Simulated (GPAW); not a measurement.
## Electronic structure of CuAgO$_{2}$ in real space

Input file:

```
from ase import Atoms
from ase.dft.bandgap import bandgap
from ase.io import write
from ase.units import Bohr, GPa
from gpaw import GPAW, PW
from gpaw.elf import elf_from_dft_calculation

atoms = Atoms(['Ag', 'Cu', 'O', 'O'],
              cell=[[2.932155, 0.0, 0.0],
                    [1.222766, 3.713995, 0.0],
                    [1.429226, 0.839984, 4.16862]],
              scaled_positions=[[0.0, 0.0, 0.0],
                                [0.5, 0.5, 0.5],
                                [0.830814, 0.662929, 0.716448],
                                [0.169186, 0.337071, 0.283552]],
              pbc=True)

calc = GPAW(mode=PW(800),
            xc='PBE',
            kpts={'size': (10, 7, 7), 'gamma': True},
            occupations={'name': 'fermi-dirac', 'width': 0.05},
            nbands=36,
            convergence={'density': 1e-05, 'energy': 1e-05},
            maxiter=150,
            txt='gpaw.txt')
atoms.calc = calc
energy = atoms.get_potential_energy()
forces = atoms.get_forces()
stress = atoms.get_stress()
calc.write('gs.gpw')
write('result.traj', atoms)
print(f'Energy: {energy:.6f} eV')
print('Forces (eV/A):')
print(forces.round(4))
print('Stress (GPa):', (stress / GPa).round(3))
print('Fermi level:', round(calc.get_fermi_level(), 4), 'eV')
print(f'Gap: {bandgap(calc)[0]:.4f} eV, direct: {bandgap(calc, direct=True)[0]:.4f} eV')

# fields on the real-space grid
write('density.cube', atoms, data=calc.get_pseudo_density() * Bohr**3)
write('potential.cube', atoms, data=calc.get_electrostatic_potential())
write('elf.cube', atoms, data=elf_from_dft_calculation(calc).data)
```

Command:

```sh
OMP_NUM_THREADS=1 python run.py
```

Below, planes, directions and counts refer to the conventional cell (a = 2.93 Å, b = 3.91 Å, c = 4.49 Å, α = 73.89°, β = 71.42°, γ = 71.78°).

Space group P-1; a structure from a database of computed crystals, not necessarily the ambient phase; computed pressure about 6 GPa in this cell.

Computed with Kohn-Sham DFT of a periodic cell, PBE, GPAW PAW data sets (gpaw-data 1.2.1) (GPAW 26.7.0).

The density is the valence pseudo-density of a PAW calculation; it isn't the true density close to the nuclei.

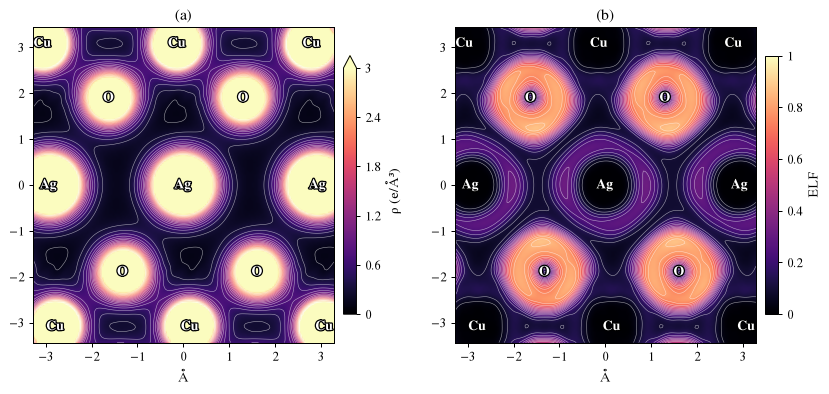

Figure 1. (a) valence electron density; (b) ELF on the (011̄) plane of the conventional cell.

### What does the map show?

- The section cuts through Ag, Cu and O sites.
- Cu–O (1.88 Å): the density is about 0.75 e/Å³ at the midpoint; the ELF peaks at about 0.85 in the valence shell of O, 0.6 Å from its nucleus, and is about 0.30 at the midpoint; no localised pair shows between them.
- Ag–O (2.31 Å): ρ is about 0.39 e/Å³ halfway; the ELF peaks at about 0.80 in the valence shell of O, 0.6 Å from its nucleus, and drops to about 0.10 between the two atoms (no localised pair shows between them).
- Ag–O (2.50 Å): ρ is about 0.26 e/Å³ halfway; the ELF is about 0.10 at the midpoint; no shared electron pair shows on this line.
- Between the atoms the lowest density in this plane is 0.12 e/Å³.

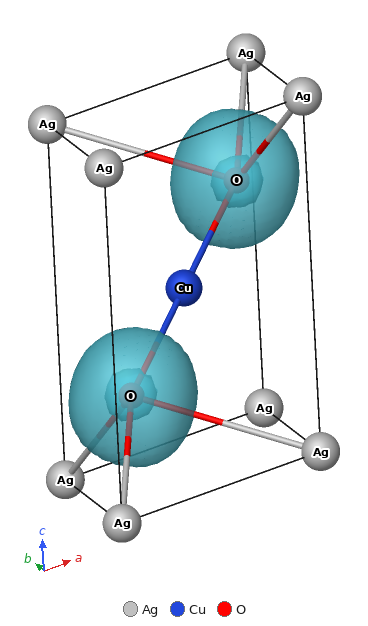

Figure 2. Isosurface of the electron localisation function at 0.65 (cyan), seen slightly off an axis. Core shells and regions of very low density are left out. Sticks mark near contacts.

### What do the ELF domains correspond to?

The surface consists of two regions wrapped around O (the valence shell of each), counted in one cell of 4 atoms. Any copies at cell faces, edges or corners count once.

The PBE single point behind this (4 atoms in its input) took 7.3 min of wall time on one thread of Arm Neoverse V1. The host was shared, so the time is rough.
